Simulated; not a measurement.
# Th₂N₂Te: electron bands

Th₂N₂Te, tetragonal, space group I4/mmm (No. 139), a = 4.094 Å and c = 13.014 Å. The plot shows bands taken from an LDA calculation by the program (a plane-wave cutoff of 420 eV and 6 × 6 × 6 k-points). Dots are the computed points. Zero is the top of the valence band.

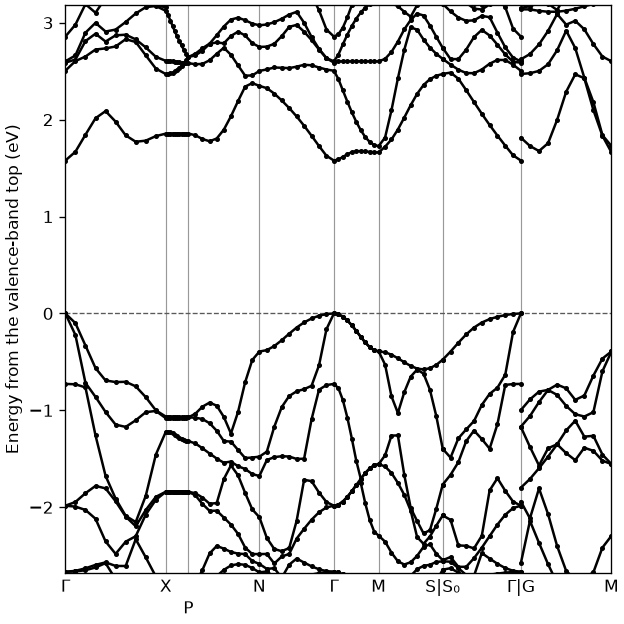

Both band edges lie at Γ on this path. The gap is 1.58 eV and direct on this path, to within 0.01 eV. LDA as a rule gives too small a gap, so the measured one is probably larger. Spin–orbit coupling is left out; with Th and Te in the crystal it would split and shift some of these bands, gaps included.

Cost of the run (SCF and bands, LDA, Th2TeN2, 5 atoms, k-mesh 6×6×6, cutoff 420 eV): 22 s of wall time on 4 threads of Arm Neoverse V1, shared host.
